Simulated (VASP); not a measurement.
# Band structure of MgTe

MgTe, hexagonal, space group P6₃mc (No. 186), a = 4.520 Å and c = 7.330 Å. The bands below were computed with TB-mBJ and spin–orbit coupling in VASP (a plane-wave cutoff of 350 eV and 6 × 6 × 4 k-points). Dots are the computed points. Zero is the top of the valence band.

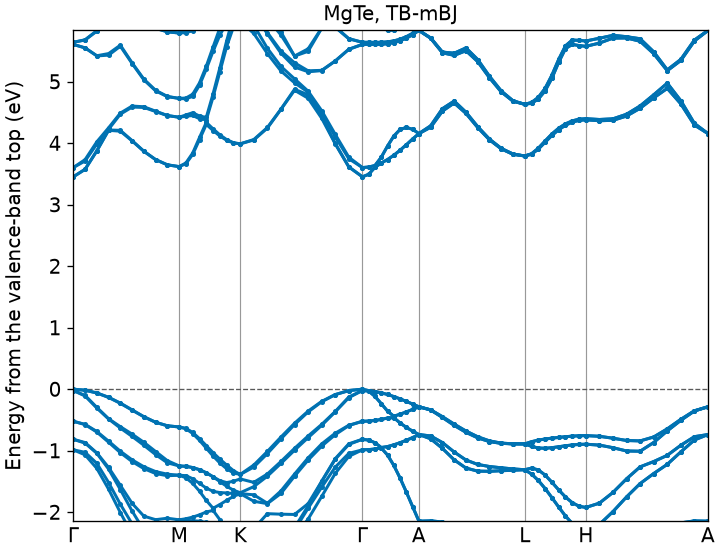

Both band edges lie at Γ on this path. The gap is 3.45 eV and direct on this path, to within 0.01 eV.

Measured cost: 2.3 min on 8 MPI ranks of Intel Xeon Platinum 8488C (Sapphire Rapids), shared host (VASP, SCF and bands, TB-mBJ, spin-orbit, MgTe, 4 atoms, k-mesh 6×6×4, cutoff 350 eV).
